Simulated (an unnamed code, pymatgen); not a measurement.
# The cell of K₂CaC₂O₆ by four functionals, against the measured one

K₂CaC₂O₆ (space group R3̄m, No. 166); a = 5.382 Å and c = 18.156 Å, as measured (doi:10.1107/S0108270184007721). The cell and the atoms were relaxed at zero pressure with four functionals in the unnamed code.

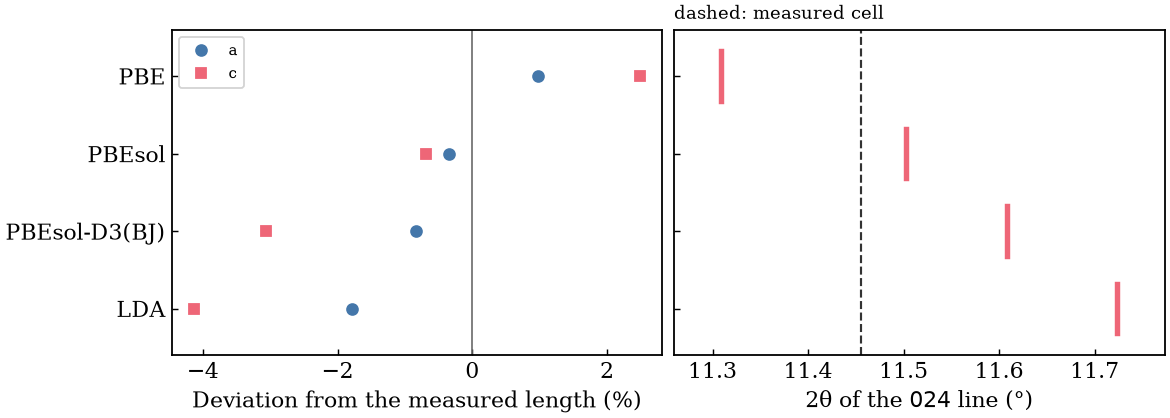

PBEsol comes closest to the measured volume (−1.4 %); LDA gives the smallest cell (−7.5 %) and PBE the largest (+4.5 %). LDA, PBEsol and PBE follow in their usual order: LDA binds most strongly, PBE least. The dispersion correction in PBEsol-D3(BJ) makes the cell's volume 3.4 % smaller than with PBEsol alone, most of all along c. In a powder pattern that matters: with X-rays of 0.4138 Å the (024) line stands at 11.46° for the measured cell and between 11.31° and 11.72° for the computed ones. The computed cells leave out thermal expansion and zero-point motion, which usually make a real cell slightly larger; the temperature of the measurement isn't recorded.

| functional | a (Å) | c (Å) | volume (%) |
| --- | --- | --- | --- |
| measured | 5.382 | 18.156 |  |
| LDA | 5.286 | 17.406 | −7.5 |
| PBEsol-D3(BJ) | 5.337 | 17.601 | −4.7 |
| PBEsol | 5.364 | 18.033 | −1.4 |
| PBE | 5.434 | 18.608 | +4.5 |

Run times and hardware (K2CaC2O6), all on 4 threads of Intel Xeon 6975P-C (Granite Rapids), shared host:

| program | run | level | atoms | k-mesh | cutoff | wall time |
| --- | --- | --- | --- | --- | --- | --- |
| pymatgen | X-ray powder pattern | – | – | – | – | 1.4 s |
| unnamed code | cell relaxation | PBEsol | 11 | 6×6×6 | 420 eV | 15 s |
| unnamed code | cell relaxation | PBEsol-D3(BJ) | 11 | 6×6×6 | 420 eV | 20 s |
| unnamed code | cell relaxation | LDA | 11 | 6×6×6 | 420 eV | 20 s |
| unnamed code | cell relaxation | PBE | 11 | 6×6×6 | 420 eV | 24 s |
